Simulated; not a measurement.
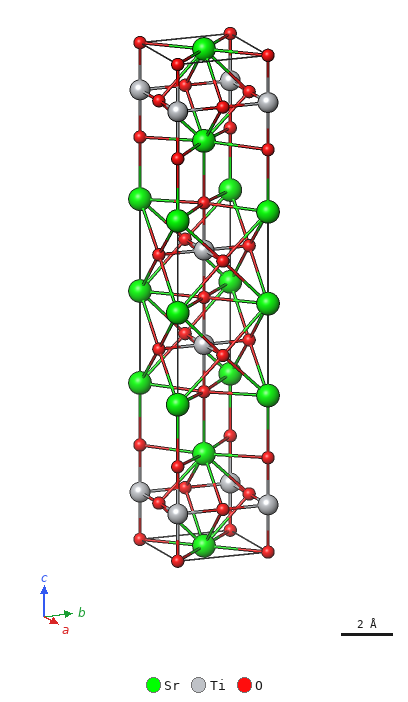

Figure 1. The starting structure (ball-and-stick view of the cell 2 times as large as that of the calculation, set on its symmetry axes, seen slightly off an axis).

# Geometry relaxation of Sr3Ti2O7 (part 1 of 2)

Sr3Ti2O7 (I4/mmm, 12 atoms in the cell), computed with DFT PBE, scalar-relativistic, plane waves, PAW, no spin polarisation.

The structure derives from an entry of the Crystallography Open Database. It belongs to a series of runs on one base structure; here: structure reported for this formula (I4/mmm, No. 139).

What the program printed
```
basis.fft_grid_basis auto: the FFT boxes are laid along the combinations [[1, 0, 1], [0, 1, 1], [0, 0, 1]] of the cell's own vectors, 3.899, 3.899 and 10.566 Å long. The dense box has 27×27×72 points. Along the cell's own vectors, as sized, it would have 72×72×72, 7.11 times as many. Of the 16 symmetry operations that the crystal satisfies within crystal.symmetry.tolerance (time reversal apart; of a slab, those that keep its plane) the dense box along the cell's own vectors carries 16, and the one as laid loses 12 of those. basis.fft_grid_basis: typed keeps the cell's own vectors: state it where this run's energies or levels are differenced outside the engine with another run's, or held beside a run that keeps those vectors.
Engine: dft, x86_64-unknown-linux-gnu
Pseudopotentials: kind: paw
Pseudopotential: Sr, paw, valence charge 10, recommended cutoff 420 eV (normal), Sr.paw
Pseudopotential: Ti, paw, valence charge 12, recommended cutoff 420 eV (normal), Ti.paw
Pseudopotential: O, paw, valence charge 6, recommended cutoff 420 eV (normal), O.paw
Functional definition: PBE
  parameter kappa = 0.804
  parameter beta = 0.06672455060314922
  exchange = pbe_x(kappa = kappa, mu = beta*pi^2/3)
  correlation = pbe_c(beta = beta)
Crystal: 12 atoms, lattice volume = 155.062 Å³
Basis set: ecut = 420 eV, 3055 PW (Γ), FFT grids on a1+a3, a2+a3, a3, exchange–correlation on 54×54×144 points (8 copies of the dense FFT grid, shifted against one another)
Bands: 60, of which v1, the nominal top of the filled ones, is band 48 counted from 1 (47 counted from 0)
Symmetry: 16 space group operations
Space group: I4/mmm (ITA 139), of the structure as read, at distance tolerance 5.4e-5 Å
k-points: 30 of 216
Non-local potential: Sr, projectors of the file, l = 0: 3, l = 1: 2, l = 2: 2
Non-local potential: Ti, projectors of the file, l = 0: 3, l = 1: 2, l = 2: 3, l = 3: 1
Non-local potential: O, projectors of the file, l = 0: 2, l = 1: 2, l = 2: 1
PAW form: soft (Blöchl's): semilocal exchange-correlation on the pseudo side does not see the compensation charge
PAW one-centre angular grid: Sr, 110 points (default); XC on 64 Gauss nodes
PAW one-centre angular grid: Ti, 590 points (default); XC on 64 Gauss nodes
PAW one-centre angular grid: O, 110 points (default); XC on 64 Gauss nodes
Initial density: superposition of atomic densities (neutral atoms: chi_scale 0, normalization atom), corrected by the library's trained network
Initial wavefunctions: pseudopotential atomic-orbital guess
Functional: x = pbe(κ = 0.804, μ = 0.2195149727645171), c = pbe(β = 0.06672455060314922)
SCF iter   1: F=—  HF=-19623.702205 eV  |F-HF|=—  |Δ(HF+E_count)|=         —  Δρ=1.68e-3  dr2=2.21e-3  ethr=1.77e-3  ⟨swp⟩=8.9  Hψ=8825  notcnv=0
preconditioner: auto → Resta (q_TF=auto, 2.519 Å⁻¹)  ε∞=5.0  [insulator: Δε(μ)=2.059 eV  Ē_g=12.784 eV  σ=0.100 eV  W_gap=1.00  n_scr=44 (ndim 8)  ℏωp=25.7 eV  f_vac=0.016  D(μ)=0.00/eV (n_scr^D=0)  ε∞_Penn≈5.0]
SCF iter   2: F=—  HF=-19623.703456 eV  |F-HF|=—  |Δ(HF+E_count)|=   1.25e-3  Δρ=9.09e-4  dr2=9.49e-4  ethr=2.30e-6  ⟨swp⟩=2.9  Hψ=3791  notcnv=0  defer=2
SCF iter   3: F=—  HF=-19623.703630 eV  |F-HF|=—  |Δ(HF+E_count)|=   1.74e-4  Δρ=4.68e-4  dr2=1.97e-4  ethr=9.89e-7  ⟨swp⟩=2.0  Hψ=2211  notcnv=0  defer=2
SCF iter   4: F=—  HF=-19623.703766 eV  |F-HF|=—  |Δ(HF+E_count)|=   1.36e-4  Δρ=2.03e-4  dr2=4.31e-5  ethr=2.06e-7  ⟨swp⟩=2.0  Hψ=2640  notcnv=0  defer=2
SCF iter   5: F=—  HF=-19623.703501 eV  |F-HF|=—  |Δ(HF+E_count)|=   2.65e-4  Δρ=5.74e-5  dr2=6.09e-6  ethr=4.49e-8  ⟨swp⟩=2.0  Hψ=2747  notcnv=0  defer=2
SCF iter   6: F=—  HF=-19623.703503 eV  |F-HF|=—  |Δ(HF+E_count)|=   1.61e-6  Δρ=3.86e-5  dr2=2.14e-6  ethr=6.34e-9  ⟨swp⟩=2.0  Hψ=2216  notcnv=0  defer=2
SCF iter   7: F=—  HF=-19623.703503 eV  |F-HF|=—  |Δ(HF+E_count)|=   3.76e-7  Δρ=9.79e-6  dr2=1.78e-7  ethr=2.23e-9  ⟨swp⟩=2.0  Hψ=2589  notcnv=0  defer=2
SCF iter   8: F=-19623.703504 eV  HF=-19623.703504 eV  |F-HF|=1.16e-8  |Δ(HF+E_count)|=   2.21e-7  Δρ=4.16e-6  dr2=3.19e-8  ethr=1.04e-10  ⟨swp⟩=11.5  Hψ=8071  notcnv=0
SCF 1 converged in 8 iterations: F = -19623.703504 eV  dr2 = 3.19e-8
  greatest PAW one-centre occupation: 0.999 electrons in one spin orbital (limit 2), on the Ti atom at site 4 (counted from 0), in its partial waves of l = 0
relax step   1: F+E_penalty+E_count = -19623.70350369 eV  Δ(F+E_penalty+E_count) = +0.000e0 eV  max|allowed force component| = 1.063e0 eV/Å  Δτ_max = 0.0000 Å  P = +4.438 GPa  Ω = 155.062 Å³  (8 SCF iters, dr2 threshold 1.00e-7 eV, accepted)
Crystal: 12 atoms, lattice volume = 155.604 Å³
Basis set: ecut = 420 eV, 3069 PW (Γ), FFT grids on a1+a3, a2+a3, a3, exchange–correlation on 54×54×144 points (8 copies of the dense FFT grid, shifted against one another)
Initial density: handed on by an earlier stage of this run
Initial wavefunctions: those handed on with the density
iter 1 solved again at ethr=6.94e-4 eV; its pass at ethr=3.10e-3 eV (dr2=6.66e-1 eV) is discarded
SCF iter   1: F=—  HF=-19623.794652 eV  |F-HF|=—  |Δ(HF+E_count)|=         —  Δρ=1.55e-2  dr2=6.69e-1  ethr=6.94e-4  ⟨swp⟩=1.2  Hψ=10642  notcnv=0
preconditioner: auto → Resta (q_TF=auto, 2.517 Å⁻¹)  ε∞=5.1  [insulator: Δε(μ)=1.505 eV  Ē_g=12.630 eV  σ=0.100 eV  W_gap=1.00  n_scr=44 (ndim 8)  ℏωp=25.6 eV  f_vac=0.025  D(μ)=0.00/eV (n_scr^D=0)  ε∞_Penn≈5.1]
SCF iter   2: F=—  HF=-19623.695207 eV  |F-HF|=—  |Δ(HF+E_count)|=   9.94e-2  Δρ=9.82e-3  dr2=1.36e-1  ethr=6.94e-4  ⟨swp⟩=3.2  Hψ=3386  notcnv=0  defer=14
SCF iter   3: F=—  HF=-19623.669513 eV  |F-HF|=—  |Δ(HF+E_count)|=   2.57e-2  Δρ=4.08e-3  dr2=3.97e-2  ethr=1.42e-4  ⟨swp⟩=2.0  Hψ=3129  notcnv=0  defer=133
SCF iter   4: F=—  HF=-19623.662428 eV  |F-HF|=—  |Δ(HF+E_count)|=   7.09e-3  Δρ=1.67e-3  dr2=6.36e-3  ethr=4.13e-5  ⟨swp⟩=2.0  Hψ=2348  notcnv=0  defer=133
SCF iter   5: F=—  HF=-19623.661309 eV  |F-HF|=—  |Δ(HF+E_count)|=   1.12e-3  Δρ=6.78e-4  dr2=7.34e-4  ethr=6.62e-6  ⟨swp⟩=2.0  Hψ=2437  notcnv=0  defer=133
SCF iter   6: F=—  HF=-19623.660733 eV  |F-HF|=—  |Δ(HF+E_count)|=   5.76e-4  Δρ=1.97e-4  dr2=5.01e-5  ethr=7.64e-7  ⟨swp⟩=2.2  Hψ=2838  notcnv=0  defer=142
SCF iter   7: F=—  HF=-19623.660744 eV  |F-HF|=—  |Δ(HF+E_count)|=   1.17e-5  Δρ=1.25e-4  dr2=2.34e-5  ethr=5.22e-8  ⟨swp⟩=2.0  Hψ=2675  notcnv=0  defer=142
SCF iter   8: F=—  HF=-19623.660745 eV  |F-HF|=—  |Δ(HF+E_count)|=   6.68e-7  Δρ=2.98e-5  dr2=1.84e-6  ethr=2.43e-8  ⟨swp⟩=2.0  Hψ=2618  notcnv=0  defer=142
SCF iter   9: F=-19623.660746 eV  HF=-19623.660746 eV  |F-HF|=2.86e-7  |Δ(HF+E_count)|=   9.08e-7  Δρ=1.10e-5  dr2=1.96e-7  ethr=1.25e-9  ⟨swp⟩=12.2  Hψ=8433  notcnv=0
SCF 2 converged in 9 iterations: F = -19623.660746 eV  dr2 = 1.96e-7
relax step   2: F+E_penalty+E_count = -19623.66074635 eV  Δ(F+E_penalty+E_count) = +4.276e-2 eV  max|allowed force component| = 1.292e0 eV/Å  Δτ_max = 0.1263 Å  P = +2.640 GPa  Ω = 155.604 Å³  energy of the carried Pulay correction = -1.780e-3 eV  (9 SCF iters, dr2 threshold 1.20e-6 eV, rejected (line search))
Crystal: 12 atoms, lattice volume = 157.218 Å³
Basis set: ecut = 420 eV, 3071 PW (Γ), FFT grids on a1+a3, a2+a3, a3, exchange–correlation on 54×54×144 points (8 copies of the dense FFT grid, shifted against one another)
iter 1 solved again at ethr=2.21e-4 eV; its pass at ethr=3.10e-3 eV (dr2=2.12e-1 eV) is discarded
SCF iter   1: F=—  HF=-19623.883825 eV  |F-HF|=—  |Δ(HF+E_count)|=         —  Δρ=8.36e-3  dr2=2.17e-1  ethr=2.21e-4  ⟨swp⟩=1.2  Hψ=8877  notcnv=0
preconditioner: auto → Resta (q_TF=auto, 2.513 Å⁻¹)  ε∞=5.1  [insulator: Δε(μ)=1.999 eV  Ē_g=12.652 eV  σ=0.100 eV  W_gap=1.00  n_scr=44 (ndim 8)  ℏωp=25.5 eV  f_vac=0.017  D(μ)=0.00/eV (n_scr^D=0)  ε∞_Penn≈5.1]
SCF iter   2: F=—  HF=-19623.842085 eV  |F-HF|=—  |Δ(HF+E_count)|=   4.17e-2  Δρ=4.56e-3  dr2=3.71e-2  ethr=2.21e-4  ⟨swp⟩=2.5  Hψ=2981  notcnv=0
SCF iter   3: F=—  HF=-19623.833597 eV  |F-HF|=—  |Δ(HF+E_count)|=   8.49e-3  Δρ=2.22e-3  dr2=1.35e-2  ethr=3.86e-5  ⟨swp⟩=2.0  Hψ=2900  notcnv=0
SCF iter   4: F=—  HF=-19623.830841 eV  |F-HF|=—  |Δ(HF+E_count)|=   2.76e-3  Δρ=7.13e-4  dr2=9.15e-4  ethr=1.40e-5  ⟨swp⟩=2.0  Hψ=2532  notcnv=0
SCF iter   5: F=—  HF=-19623.830797 eV  |F-HF|=—  |Δ(HF+E_count)|=   4.36e-5  Δρ=6.12e-4  dr2=5.51e-4  ethr=9.54e-7  ⟨swp⟩=2.0  Hψ=2776  notcnv=0
SCF iter   6: F=—  HF=-19623.830699 eV  |F-HF|=—  |Δ(HF+E_count)|=   9.82e-5  Δρ=1.17e-4  dr2=1.89e-5  ethr=5.74e-7  ⟨swp⟩=2.0  Hψ=2496  notcnv=0  defer=1
SCF iter   7: F=—  HF=-19623.830522 eV  |F-HF|=—  |Δ(HF+E_count)|=   1.76e-4  Δρ=6.97e-5  dr2=7.21e-6  ethr=1.97e-8  ⟨swp⟩=2.1  Hψ=2914  notcnv=0  defer=1
SCF iter   8: F=—  HF=-19623.830517 eV  |F-HF|=—  |Δ(HF+E_count)|=   5.84e-6  Δρ=3.05e-5  dr2=1.25e-6  ethr=7.51e-9  ⟨swp⟩=2.0  Hψ=2658  notcnv=0  defer=1
SCF iter   9: F=—  HF=-19623.830517 eV  |F-HF|=—  |Δ(HF+E_count)|=   4.29e-7  Δρ=7.26e-6  dr2=8.72e-8  ethr=1.30e-9  ⟨swp⟩=2.0  Hψ=2634  notcnv=0  defer=1
SCF iter  10: F=-19623.830517 eV  HF=-19623.830517 eV  |F-HF|=5.00e-9  |Δ(HF+E_count)|=   1.57e-7  Δρ=1.62e-6  dr2=5.97e-9  ethr=8.00e-12  ⟨swp⟩=10.2  Hψ=9283  notcnv=0
SCF 3 converged in 10 iterations: F = -19623.830517 eV  dr2 = 5.97e-9
relax step   3: F+E_penalty+E_count = -19623.83051711 eV  Δ(F+E_penalty+E_count) = -1.270e-1 eV  max|allowed force component| = 2.999e-1 eV/Å  Δτ_max = 0.0628 Å  P = +1.260 GPa  Ω = 157.218 Å³  energy of the carried Pulay correction = -7.047e-3 eV  (10 SCF iters, accepted)
Crystal: 12 atoms, lattice volume = 158.144 Å³
Basis set: ecut = 420 eV, 3079 PW (Γ), FFT grids on a1+a3, a2+a3, a3, exchange–correlation on 54×54×144 points (8 copies of the dense FFT grid, shifted against one another)
iter 1 solved again at ethr=2.68e-6 eV; its pass at ethr=3.10e-3 eV (dr2=2.57e-3 eV) is discarded
SCF iter   1: F=—  HF=-19623.840270 eV  |F-HF|=—  |Δ(HF+E_count)|=         —  Δρ=1.47e-3  dr2=2.59e-3  ethr=2.68e-6  ⟨swp⟩=3.2  Hψ=9053  notcnv=0
preconditioner: auto → Resta (q_TF=auto, 2.511 Å⁻¹)  ε∞=5.1  [insulator: Δε(μ)=1.908 eV  Ē_g=12.602 eV  σ=0.100 eV  W_gap=1.00  n_scr=44 (ndim 8)  ℏωp=25.4 eV  f_vac=0.018  D(μ)=0.00/eV (n_scr^D=0)  ε∞_Penn≈5.1]
SCF iter   2: F=—  HF=-19623.839902 eV  |F-HF|=—  |Δ(HF+E_count)|=   3.69e-4  Δρ=6.76e-4  dr2=5.71e-4  ethr=2.68e-6  ⟨swp⟩=2.0  Hψ=2652  notcnv=0
SCF iter   3: F=—  HF=-19623.839604 eV  |F-HF|=—  |Δ(HF+E_count)|=   2.97e-4  Δρ=3.80e-4  dr2=1.79e-4  ethr=5.94e-7  ⟨swp⟩=2.0  Hψ=2522  notcnv=0
SCF iter   4: F=—  HF=-19623.839591 eV  |F-HF|=—  |Δ(HF+E_count)|=   1.29e-5  Δρ=9.60e-5  dr2=1.60e-5  ethr=1.86e-7  ⟨swp⟩=2.0  Hψ=2780  notcnv=0
SCF iter   5: F=—  HF=-19623.839592 eV  |F-HF|=—  |Δ(HF+E_count)|=   1.05e-6  Δρ=6.26e-5  dr2=6.20e-6  ethr=1.66e-8  ⟨swp⟩=2.1  Hψ=2468  notcnv=0
SCF iter   6: F=-19623.839592 eV  HF=-19623.839592 eV  |F-HF|=8.98e-8  |Δ(HF+E_count)|=   4.83e-7  Δρ=2.27e-5  dr2=5.81e-7  ethr=1.25e-9  ⟨swp⟩=5.8  Hψ=8027  notcnv=0
SCF 4 converged in 6 iterations: F = -19623.839592 eV  dr2 = 5.81e-7
relax step   4: F+E_penalty+E_count = -19623.83959183 eV  Δ(F+E_penalty+E_count) = -9.075e-3 eV  max|allowed force component| = 1.321e-1 eV/Å  Δτ_max = 0.0103 Å  P = +0.156 GPa  Ω = 158.144 Å³  energy of the carried Pulay correction = -1.005e-2 eV  (6 SCF iters, dr2 threshold 1.20e-6 eV, accepted)
Crystal: 12 atoms, lattice volume = 158.071 Å³
iter 1 solved again at ethr=4.96e-6 eV; its pass at ethr=3.10e-3 eV (dr2=4.77e-3 eV) is discarded
SCF iter   1: F=—  HF=-19623.844084 eV  |F-HF|=—  |Δ(HF+E_count)|=         —  Δρ=1.44e-3  dr2=5.56e-3  ethr=4.96e-6  ⟨swp⟩=2.4  Hψ=8168  notcnv=0
preconditioner: auto → Resta (q_TF=auto, 2.511 Å⁻¹)  ε∞=5.1  [insulator: Δε(μ)=1.931 eV  Ē_g=12.602 eV  σ=0.100 eV  W_gap=1.00  n_scr=44 (ndim 8)  ℏωp=25.4 eV  f_vac=0.017  D(μ)=0.00/eV (n_scr^D=0)  ε∞_Penn≈5.1]
SCF iter   2: F=—  HF=-19623.843159 eV  |F-HF|=—  |Δ(HF+E_count)|=   9.25e-4  Δρ=7.57e-4  dr2=1.02e-3  ethr=4.96e-6  ⟨swp⟩=2.0  Hψ=2615  notcnv=0
SCF iter   3: F=—  HF=-19623.842706 eV  |F-HF|=—  |Δ(HF+E_count)|=   4.53e-4  Δρ=4.28e-4  dr2=4.29e-4  ethr=1.06e-6  ⟨swp⟩=2.0  Hψ=2740  notcnv=0
SCF iter   4: F=—  HF=-19623.842626 eV  |F-HF|=—  |Δ(HF+E_count)|=   7.96e-5  Δρ=1.14e-4  dr2=2.58e-5  ethr=4.47e-7  ⟨swp⟩=2.1  Hψ=2603  notcnv=0
SCF iter   5: F=—  HF=-19623.842625 eV  |F-HF|=—  |Δ(HF+E_count)|=   6.23e-7  Δρ=9.44e-5  dr2=1.34e-5  ethr=2.69e-8  ⟨swp⟩=2.2  Hψ=2837  notcnv=0
SCF iter   6: F=-19623.842624 eV  HF=-19623.842624 eV  |F-HF|=1.00e-7  |Δ(HF+E_count)|=   1.92e-6  Δρ=2.51e-5  dr2=7.94e-7  ethr=1.14e-9  ⟨swp⟩=6.8  Hψ=8662  notcnv=0
SCF 5 converged in 6 iterations: F = -19623.842624 eV  dr2 = 7.94e-7
relax step   5: F+E_penalty+E_count = -19623.84262367 eV  Δ(F+E_penalty+E_count) = -3.032e-3 eV  max|allowed force component| = 1.232e-2 eV/Å  Δτ_max = 0.0121 Å  P = +0.100 GPa  Ω = 158.071 Å³  energy of the carried Pulay correction = -9.809e-3 eV  (6 SCF iters, dr2 threshold 1.09e-6 eV, accepted)
Initial wavefunctions: pseudopotential atomic-orbital guess (no wavefunctions were taken with the density)
iter 1 solved again at ethr=1.25e-6 eV; its pass at ethr=3.10e-3 eV (dr2=1.20e-3 eV) is discarded
SCF iter   1: F=—  HF=-19623.853080 eV  |F-HF|=—  |Δ(HF+E_count)|=         —  Δρ=2.39e-4  dr2=7.15e-6  ethr=1.25e-6  ⟨swp⟩=3.5  Hψ=12733  notcnv=0
preconditioner: auto → Resta (q_TF=auto, 2.511 Å⁻¹)  ε∞=5.1  [insulator: Δε(μ)=1.919 eV  Ē_g=12.598 eV  σ=0.100 eV  W_gap=1.00  n_scr=44 (ndim 8)  ℏωp=25.4 eV  f_vac=0.017  D(μ)=0.00/eV (n_scr^D=0)  ε∞_Penn≈5.1]
SCF iter   2: F=—  HF=-19623.853228 eV  |F-HF|=—  |Δ(HF+E_count)|=   1.49e-4  Δρ=1.20e-4  dr2=2.79e-6  ethr=7.45e-9  ⟨swp⟩=2.1  Hψ=3249  notcnv=0
SCF iter   3: F=—  HF=-19623.853351 eV  |F-HF|=—  |Δ(HF+E_count)|=   1.22e-4  Δρ=5.04e-5  dr2=8.98e-7  ethr=2.91e-9  ⟨swp⟩=2.0  Hψ=2316  notcnv=0
SCF iter   4: F=—  HF=-19623.853371 eV  |F-HF|=—  |Δ(HF+E_count)|=   1.99e-5  Δρ=6.59e-6  dr2=5.58e-8  ethr=9.36e-10  ⟨swp⟩=2.2  Hψ=2784  notcnv=0
SCF iter   5: F=—  HF=-19623.853371 eV  |F-HF|=—  |Δ(HF+E_count)|=   8.28e-8  Δρ=2.38e-6  dr2=1.29e-8  ethr=5.81e-11  ⟨swp⟩=2.6  Hψ=3155  notcnv=0
SCF iter   6: F=—  HF=-19623.853371 eV  |F-HF|=—  |Δ(HF+E_count)|=   2.72e-8  Δρ=2.76e-6  dr2=1.24e-8  ethr=8.00e-12  ⟨swp⟩=8.0  Hψ=7368  notcnv=0
SCF iter   7: F=-19623.853371 eV  HF=-19623.853371 eV  |F-HF|=3.82e-10  |Δ(HF+E_count)|=   1.75e-9  Δρ=4.08e-7  dr2=1.69e-10  ethr=8.00e-12  ⟨swp⟩=3.0  Hψ=6345  notcnv=0
SCF 6 converged in 7 iterations: F = -19623.853371 eV  dr2 = 1.69e-10
relax step   6: F+E_penalty+E_count = -19623.85337076 eV  Δ(F+E_penalty+E_count) = -1.075e-2 eV  max|allowed force component| = 1.186e-2 eV/Å  Δτ_max = 0.0000 Å  P = +0.217 GPa  Ω = 158.071 Å³  stress off target by 3.15e-1 GPa  SCF on the basis re-selected at this cell (its energy is not comparable with the rows above)  (7 SCF iters)
```

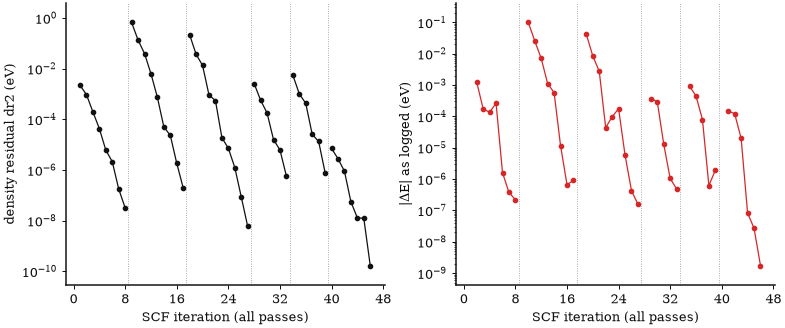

Figure 2. Convergence of the self-consistent field: density residual dr2 and size of the energy change against the SCF iteration. The dotted lines part the SCF passes of the relaxation: geometry steps, rejected trials and re-solves on a re-selected basis. The 6 passes take 6 to 10 iterations each, 46 in all.

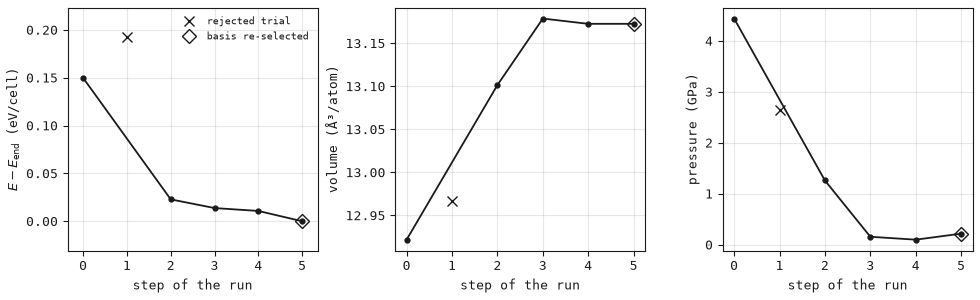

Figure 3. Progress of the relaxation, step by step (the first geometry is step 0 here and step 1 in the log).

Time and hardware: the PBE cell relaxation behind this (12 atoms in its input) needed 56 s (wall time) on 4 threads of Intel Xeon Platinum 8259CL (Skylake/Cascade Lake), with a peak memory of 0.75 GiB. Launch command: `dft run input.yaml --threads 4 --pin off --max-ram 10240MiB --backend cpu --events-out ev --progress --plain --runs-dir out`. The host was shared, so the time is rough. The program was a development build.
